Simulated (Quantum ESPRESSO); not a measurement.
# Monolayer MgAl2S4: surface electronic structure, part 3 of 7

Aim: the bands that angle-resolved photoemission would see on monolayer MgAl2S4, and the vacuum level.

Quantum ESPRESSO 7.5; DFT, PBEsol, plane waves, ultrasoft GBRV pseudopotentials, scalar-relativistic.

So far, gap on the k-mesh (eV): step 2 (the crystal that the slab is cut from) 1.89.

**4. Self-consistent run**

The self-consistent run comes first.

File scf.in:

```
&control
  calculation = 'scf'
  prefix = 'pes'
  outdir = './tmp'
  pseudo_dir = './pp'
  tprnfor = .true.
/
&system
  ibrav = 0
  nat = 7
  ntyp = 3
  ecutwfc = 40.0
  ecutrho = 200.0
  occupations = 'smearing'
  nbnd = 29
  smearing = 'fd'
  degauss = 0.00147
/
&electrons
  conv_thr = 7e-09
  mixing_beta = 0.3
  electron_maxstep = 120
  mixing_mode = 'local-TF'
/
ATOMIC_SPECIES
S 32.0600 s_pbesol_v1.4.uspp.F.UPF
Al 26.9815 al_pbesol_v1.uspp.F.UPF
Mg 24.3050 mg_pbesol_v1.4.uspp.F.UPF
CELL_PARAMETERS angstrom
 3.641045120 -0.000000000 0.000000000
 -1.820522560 3.153237570 0.000000000
 0.000000000 0.000000000 24.038372240
ATOMIC_POSITIONS crystal
S 0.666666670 0.333333330 0.687466680
Al 0.333333330 0.666666670 0.646492830
S 0.333333330 0.666666670 0.556897070
Mg 0.666666670 0.333333330 0.500000000
S 0.000000000 0.000000000 0.443102930
Al 0.000000000 0.000000000 0.353507170
S 0.666666670 0.333333330 0.312533320
K_POINTS automatic
12 12 1 0 0 0
```

On the command line:

```console
$ OMP_NUM_THREADS=1 mpirun -n 8 pw.x -nk 8 -in scf.in > scf.out
```

What it wrote:

```text
[banner, memory and clock lines left out]
Program PWSCF v.7.5 starts

          URL

     Message from routine setup:
     using ibrav=0 with symmetry is DISCOURAGED, use correct ibrav instead

     G-vector sticks info

     bravais-lattice index     =            0
     lattice parameter (alat)  =       6.8806  a.u.
     unit-cell volume          =    1862.4491 (a.u.)^3
     number of atoms/cell      =            7
     number of atomic types    =            3
     number of electrons       =        40.00
     number of Kohn-Sham states=           29
     kinetic-energy cutoff     =      40.0000  Ry
     charge density cutoff     =     200.0000  Ry
     scf convergence threshold =      7.0E-09
     mixing beta               =       0.3000
     number of iterations used =            8  local-TF  mixing
     Exchange-correlation= SLA  PW   PSX  PSC
                           (   1   4  10   8   0   0   0)

     celldm(1)=   6.880578  celldm(2)=   0.000000  celldm(3)=   0.000000
     celldm(4)=   0.000000  celldm(5)=   0.000000  celldm(6)=   0.000000

     crystal axes: (cart. coord. in units of alat)
               a(1) = (   1.000000  -0.000000   0.000000 )
               a(2) = (  -0.500000   0.866025   0.000000 )
               a(3) = (   0.000000   0.000000   6.602053 )

     reciprocal axes: (cart. coord. in units 2 pi/alat)
               b(1) = (  1.000000  0.577350 -0.000000 )
               b(2) = (  0.000000  1.154701 -0.000000 )
               b(3) = ( -0.000000 -0.000000  0.151468 )

     PseudoPot. # 1 for S  read from file:
     ./pp/s_pbesol_v1.4.uspp.F.UPF
     Pseudo is Ultrasoft + core correction, Zval =  6.0
     Generated by new atomic code, or converted to UPF format
     Using radial grid of  907 points,  6 beta functions with:
                l(1) =   0
                l(2) =   0
                l(3) =   1
                l(4) =   1
                l(5) =   2
                l(6) =   2
     Q(r) pseudized with  8 coefficients,  rinner =    1.300   1.300   1.300
                                                       1.300   1.300

     PseudoPot. # 2 for Al read from file:
     ./pp/al_pbesol_v1.uspp.F.UPF
     Pseudo is Ultrasoft + core correction, Zval =  3.0
     Generated by new atomic code, or converted to UPF format
     Using radial grid of  893 points,  3 beta functions with:
                l(1) =   0
                l(2) =   1
                l(3) =   2
     Q(r) pseudized with  8 coefficients,  rinner =    0.900   0.900   0.900
                                                       0.900   0.900

     PseudoPot. # 3 for Mg read from file:
     ./pp/mg_pbesol_v1.4.uspp.F.UPF
     Pseudo is Ultrasoft, Zval = 10.0
     Generated by new atomic code, or converted to UPF format
     Using radial grid of  821 points,  7 beta functions with:
                l(1) =   0
                l(2) =   0
                l(3) =   0
                l(4) =   1
                l(5) =   1
                l(6) =   2
                l(7) =   2
     Q(r) pseudized with  8 coefficients,  rinner =    1.200   1.200   1.200
                                                       1.200   1.200

     atomic species   valence    mass     pseudopotential
     S                 6.00    32.06000     S ( 1.00)
     Al                3.00    26.98150     Al( 1.00)
     Mg               10.00    24.30500     Mg( 1.00)

     12 Sym. Ops., with inversion, found ( 6 have fractional translation)

   Cartesian axes

     site n.     atom                  positions (alat units)
         1        S      tau(   1) = (   0.5000000   0.2886751   4.5386913  )
         2        Al     tau(   2) = (  -0.0000000   0.5773503   4.2681798  )
         3        S      tau(   3) = (  -0.0000000   0.5773503   3.6766639  )
         4        Mg     tau(   4) = (   0.5000000   0.2886751   3.3010264  )
         5        S      tau(   5) = (   0.0000000   0.0000000   2.9253890  )
         6        Al     tau(   6) = (   0.0000000   0.0000000   2.3338730  )
         7        S      tau(   7) = (   0.5000000   0.2886751   2.0633615  )

     number of k points=    19  Fermi-Dirac smearing, width (Ry)=  0.0015
                       cart. coord. in units 2pi/alat
        k(    1) = (   0.0000000   0.0000000   0.0000000), wk =   0.0138889
        k(    2) = (   0.0000000   0.0962250   0.0000000), wk =   0.0833333
        k(    3) = (   0.0000000   0.1924501   0.0000000), wk =   0.0833333
        k(    4) = (   0.0000000   0.2886751   0.0000000), wk =   0.0833333
        k(    5) = (   0.0000000   0.3849002   0.0000000), wk =   0.0833333
        k(    6) = (   0.0000000   0.4811252   0.0000000), wk =   0.0833333
        k(    7) = (   0.0000000  -0.5773503   0.0000000), wk =   0.0416667
        k(    8) = (   0.0833333   0.1443376   0.0000000), wk =   0.0833333
        k(    9) = (   0.0833333   0.2405626   0.0000000), wk =   0.1666667
        k(   10) = (   0.0833333   0.3367877   0.0000000), wk =   0.1666667
        k(   11) = (   0.0833333   0.4330127   0.0000000), wk =   0.1666667
        k(   12) = (   0.0833333   0.5292377   0.0000000), wk =   0.1666667
        k(   13) = (   0.1666667   0.2886751   0.0000000), wk =   0.0833333
        k(   14) = (   0.1666667   0.3849002   0.0000000), wk =   0.1666667
        k(   15) = (   0.1666667   0.4811252   0.0000000), wk =   0.1666667
        k(   16) = (   0.1666667   0.5773503   0.0000000), wk =   0.0833333
        k(   17) = (   0.2500000   0.4330127   0.0000000), wk =   0.0833333
        k(   18) = (   0.2500000   0.5292377   0.0000000), wk =   0.1666667
        k(   19) = (   0.3333333   0.5773503   0.0000000), wk =   0.0277778

     Dense  grid:    89053 G-vectors     FFT dimensions: (  36,  36, 216)

     Smooth grid:    63669 G-vectors     FFT dimensions: (  27,  27, 192)

     Initial potential from superposition of free atoms

     starting charge      39.6949, renormalised to      40.0000

     negative rho (up, down):  3.074E-04 0.000E+00
     Starting wfcs are   29 randomized atomic wfcs

     per-process dynamical memory:    85.0 Mb

     Self-consistent Calculation

     iteration #  1     ecut=    40.00 Ry     beta= 0.30
     Davidson diagonalization with overlap
     ethr =  1.00E-02,  avg # of iterations =  6.6

     negative rho (up, down):  2.898E-06 0.000E+00

     total energy              =    -235.22062754 Ry
     estimated scf accuracy    <       0.76205851 Ry

     iteration #  2     ecut=    40.00 Ry     beta= 0.30
     Davidson diagonalization with overlap
     ethr =  1.91E-03,  avg # of iterations =  1.1

     total energy              =    -235.07953622 Ry
[...]
Davidson diagonalization with overlap
     ethr =  2.87E-07,  avg # of iterations =  5.8

     negative rho (up, down):  1.119E-04 0.000E+00

     total energy              =    -235.08803635 Ry
     estimated scf accuracy    <       0.00001305 Ry

     iteration # 13     ecut=    40.00 Ry     beta= 0.30
     Davidson diagonalization with overlap
     ethr =  3.26E-08,  avg # of iterations =  6.7

     negative rho (up, down):  8.683E-05 0.000E+00

     total energy              =    -235.08804334 Ry
     estimated scf accuracy    <       0.00000295 Ry

     iteration # 14     ecut=    40.00 Ry     beta= 0.30
     Davidson diagonalization with overlap
     ethr =  7.37E-09,  avg # of iterations =  5.0

     negative rho (up, down):  1.342E-04 0.000E+00

     total energy              =    -235.08804493 Ry
     estimated scf accuracy    <       0.00000131 Ry

     iteration # 15     ecut=    40.00 Ry     beta= 0.30
     Davidson diagonalization with overlap
     ethr =  3.27E-09,  avg # of iterations =  4.1

     negative rho (up, down):  1.261E-04 0.000E+00

     total energy              =    -235.08804543 Ry
     estimated scf accuracy    <       0.00000018 Ry

     iteration # 16     ecut=    40.00 Ry     beta= 0.30
     Davidson diagonalization with overlap
     ethr =  4.52E-10,  avg # of iterations =  3.8

     negative rho (up, down):  1.303E-04 0.000E+00

     total energy              =    -235.08804559 Ry
     estimated scf accuracy    <       0.00000008 Ry

     iteration # 17     ecut=    40.00 Ry     beta= 0.30
     Davidson diagonalization with overlap
     ethr =  1.92E-10,  avg # of iterations =  2.0

     negative rho (up, down):  1.420E-04 0.000E+00

     total energy              =    -235.08804560 Ry
     estimated scf accuracy    <       0.00000002 Ry

     iteration # 18     ecut=    40.00 Ry     beta= 0.30
     Davidson diagonalization with overlap
     ethr =  4.00E-11,  avg # of iterations =  2.7

     negative rho (up, down):  1.514E-04 0.000E+00

     total energy              =    -235.08804561 Ry
     estimated scf accuracy    <          7.5E-09 Ry

     iteration # 19     ecut=    40.00 Ry     beta= 0.30
     Davidson diagonalization with overlap
     ethr =  1.87E-11,  avg # of iterations =  2.0

     negative rho (up, down):  1.549E-04 0.000E+00

     End of self-consistent calculation

          k = 0.0000 0.0000 0.0000 (  7867 PWs)   bands (ev):

   -73.8795 -40.8530 -40.8530 -40.8288 -14.0048 -13.9821 -12.6284 -11.7931
    -5.7549  -4.5910  -2.9064  -2.2437  -2.2437  -2.2425  -2.2425  -1.6460
    -0.3591  -0.3591   0.0831   0.0831   2.3376   2.5812   4.4644   4.7811
     4.9707   4.9707   4.9986   4.9986   5.1487

          k = 0.0000 0.0962 0.0000 (  7846 PWs)   bands (ev):

   -73.8795 -40.8534 -40.8531 -40.8287 -13.9451 -13.9231 -12.5770 -11.7612
    -5.7036  -4.5659  -2.9062  -2.6633  -2.6379  -2.3311  -2.3291  -1.6260
    -0.6769  -0.4418  -0.1987   0.0556   2.7199   2.9466   4.5620   4.5944
     4.8928   5.0956   5.1604   5.2199   5.2608

          k = 0.0000 0.1925 0.0000 (  7912 PWs)   bands (ev):

   -73.8795 -40.8546 -40.8534 -40.8285 -13.7731 -13.7533 -12.4302 -11.6740
    -5.5792  -4.5705  -3.5012  -3.4529  -2.9131  -2.5509  -2.5473  -1.6994
    -1.3515  -0.8021  -0.6432  -0.0361   3.2003   3.3674   4.3064   4.5556
     5.2531   5.3041   5.6193   5.6448   5.7880

          k = 0.0000 0.2887 0.0000 (  7944 PWs)   bands (ev):

   -73.8794 -40.8563 -40.8538 -40.8283 -13.5126 -13.4968 -12.2121 -11.5585
    -5.5508  -5.0040  -4.2345  -3.8659  -3.0963  -2.8160  -2.8110  -2.1253
    -1.7455  -1.3444  -0.8816  -0.1774   2.9462   3.0068   4.2237   4.6967
     5.3320   5.5016   5.9797   6.0862   6.3218

          k = 0.0000 0.3849 0.0000 (  7974 PWs)   bands (ev):

   -73.8793 -40.8580 -40.8542 -40.8280 -13.2119 -13.2020 -11.9653 -11.4581
    -5.9444  -5.7621  -4.3822  -3.9076  -3.4939  -3.0510  -3.0449  -2.3832
    -2.1211  -1.5814  -1.0922  -0.3226   2.5117   2.5509   3.7376   4.2824
     5.2722   5.5915   5.9753   6.1797   6.6551

          k = 0.0000 0.4811 0.0000 (  7994 PWs)   bands (ev):

   -73.8793 -40.8592 -40.8545 -40.8278 -12.9549 -12.9510 -11.7503 -11.4163
[...]
5.2119   5.3571   5.9809   6.1143   6.7852

          k = 0.0000-0.5774 0.0000 (  7986 PWs)   bands (ev):

[...]
5.1140   5.4093   5.8291   6.0772   6.7741

          k = 0.0833 0.1443 0.0000 (  7885 PWs)   bands (ev):

[...]
4.9979   5.2859   5.2921   5.5759   5.7270

          k = 0.0833 0.2406 0.0000 (  7925 PWs)   bands (ev):

[...]
5.1212   5.4510   5.5227   5.6866   6.2425

          k = 0.0833 0.3368 0.0000 (  7954 PWs)   bands (ev):

[...]
5.3710   5.4238   5.8379   6.2238   6.2443

          k = 0.0833 0.4330 0.0000 (  7980 PWs)   bands (ev):

[...]
5.3818   5.5242   5.8103   6.1366   6.5313

          k = 0.0833 0.5292 0.0000 (  7975 PWs)   bands (ev):

[...]
5.3680   5.4239   5.6829   6.0848   6.5544

          k = 0.1667 0.2887 0.0000 (  7949 PWs)   bands (ev):

[...]
4.7479   5.1078   5.8884   5.9523   6.3776

          k = 0.1667 0.3849 0.0000 (  7989 PWs)   bands (ev):

[...]
5.0483   5.4245   5.7789   6.4134   6.6807

          k = 0.1667 0.4811 0.0000 (  7972 PWs)   bands (ev):

[...]
5.1191   5.4485   5.8070   6.3122   6.7127

          k = 0.1667 0.5774 0.0000 (  7949 PWs)   bands (ev):

[...]
5.1392   5.2510   5.8678   6.4327   6.5447

          k = 0.2500 0.4330 0.0000 (  7981 PWs)   bands (ev):

[...]
-6.1325  -6.0561  -4.5516  -4.4242  -3.8320  -3.7581  -3.5829  -2.5828
    -2.1649  -2.1165  -1.6204  -1.1999   3.4137   3.8305   4.1749   4.7606
     5.0171   5.6611   5.8907   6.2932   6.6000

          k = 0.2500 0.5292 0.0000 (  7972 PWs)   bands (ev):

   -73.8792 -40.8584 -40.8566 -40.8277 -12.7281 -12.7276 -11.5400 -11.3966
    -6.2301  -6.2070  -4.8360  -4.7684  -3.8797  -3.7207  -3.4343  -2.9071
    -2.2785  -2.0387  -1.8059  -1.4164   3.2574   3.6831   4.3278   4.7482
     4.8860   5.7376   6.0122   6.4675   7.2769

          k = 0.3333 0.5774 0.0000 (  7971 PWs)   bands (ev):

   -73.8792 -40.8576 -40.8576 -40.8277 -12.6763 -12.6763 -11.4441 -11.4441
    -6.1473  -6.1473  -5.0756  -5.0756  -3.7668  -3.5495  -3.5495  -3.1203
    -2.3145  -1.9303  -1.9303  -1.6085   3.4680   3.4680   4.6406   4.6406
     4.7667   6.5420   6.6133   6.6134   7.0169

     the Fermi energy is     1.1053 ev

!    total energy              =    -235.08804562 Ry
     estimated scf accuracy    <          4.5E-10 Ry
     smearing contrib. (-TS)   =       0.00000000 Ry
     internal energy E=F+TS    =    -235.08804562 Ry

     The total energy is F=E-TS. E is the sum of the following terms:
     one-electron contribution =   -1346.42662141 Ry
     hartree contribution      =     677.96308504 Ry
     xc contribution           =     -58.82574266 Ry
     ewald contribution        =     492.20123341 Ry

     convergence has been achieved in  19 iterations

     negative rho (up, down):  1.549E-04 0.000E+00

     Forces acting on atoms (cartesian axes, Ry/au):

     atom    1 type  1   force =     0.00000000    0.00000000    0.00244918
     atom    2 type  2   force =     0.00000000    0.00000000    0.00155784
     atom    3 type  1   force =    -0.00000000    0.00000000    0.00014342
     atom    4 type  3   force =     0.00000000    0.00000000    0.00000000
     atom    5 type  1   force =    -0.00000000   -0.00000000   -0.00014342
     atom    6 type  2   force =     0.00000000    0.00000000   -0.00155784
     atom    7 type  1   force =     0.00000000    0.00000000   -0.00244918

     Total force =     0.004110     Total SCF correction =     0.000035

     XML data file, charge density, pseudopotentials, collected wavefunctions

                                        0.00s GPU  (     343 calls)
```

It took 70 s on 8 MPI ranks of Arm Neoverse N1, shared host; 9.3 min of CPU time.

Numbers from this step:

| Item | Value |
| --- | --- |
| free energy | -3198.5358 eV |
| Fermi energy | 1.105 eV |
| gap on the k-mesh | 1.971 eV |

**5. Planar potential and vacuum level**

pp.x writes the bare plus Hartree potential and average.x takes its planar mean, whose flat part in the vacuum is the vacuum level.

File pp.in:

```
&inputpp
  prefix = 'pes'
  outdir = './tmp'
  filplot = 'v.dat'
  plot_num = 11
/
```

File average.in:

```
1
v.dat
1.0
400
3
3.779
```

On the command line:

```console
$ OMP_NUM_THREADS=1 pp.x -in pp.in > pp.out
$ OMP_NUM_THREADS=1 average.x < average.in > average.out
```

What it wrote:

```text
[banner, memory and clock lines left out]
Program POST-PROC v.7.5 starts

          URL

     ./tmp/pes.save/

     IMPORTANT: XC functional enforced from input :
     Exchange-correlation= PBESOL
                           (   1   4  10   8   0   0   0)
     Any further DFT definition will be discarded
     Please, verify this is what you really want

     G-vector sticks info

     negative rho (up, down):  1.549E-04 0.000E+00

     Calling punch_plot, plot_num =  11
     Writing data to file  v.dat
     Message from routine chdens:
     namelist plot not found or invalid, exiting
```

It took 3.5 s on 1 MPI rank.

This step gave:

* ionisation potential, upper face: 5.289 eV
* upper vacuum level less the lowest empty level (Kohn–Sham affinity): 3.318 eV
* ionisation potential, lower face: 5.289 eV

The planar mean, electrostatic potential oscillates, so the rows of the table below give means over windows of 1.68 Å about each position, cut where the curve ends. Its maxima inside the range that stand out by 2 % of the span (Å: eV): 9.7: 2.60, 11.4: -2.39, 12.7: -2.39, 14.4: 2.60. Its minima: 7.6: -12.0, 10.7: -8.32, 12.0: -6.61, 13.3: -8.32, 16.4: -12.0.

From the valence-band maximum. Planar mean, electrostatic potential against z; means over each step:

```tsv
z (Å)	planar mean, electrostatic potential (eV)
0.84	5.29
2.52	5.29
4.20	5.29
5.88	4.61
7.56	-8.00
9.24	-1.78
10.92	-4.90
12.60	-5.31
14.28	-1.05
15.96	-9.35
17.64	2.16
19.32	5.27
21.00	5.29
22.68	5.29
```

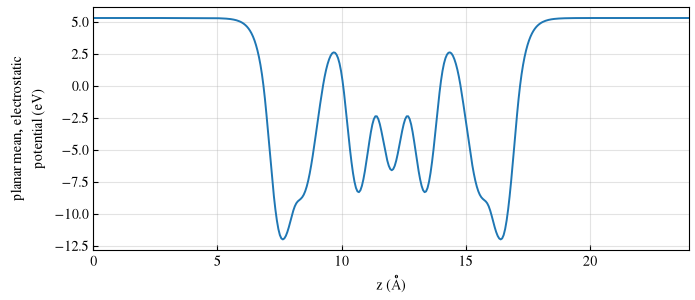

Planar mean, electrostatic potential, plotted against z.

(Continued in part 4 of 7.)

[Logs are printed without paths, hosts, clocks, repeated set-up lines and the standing remarks that a program may print on its own settings, such as how far it seeks lower states.]

[Hosts, paths, dates, database ids (printed as entryN), source tags and the programs' standing remarks are cut or masked in the printed files.]

[Maps of the electrostatic potential energy from the unnamed code leave out the sawtooth potential of an applied field or a dipole correction, so their vacuum need not be flat; work functions include it.]
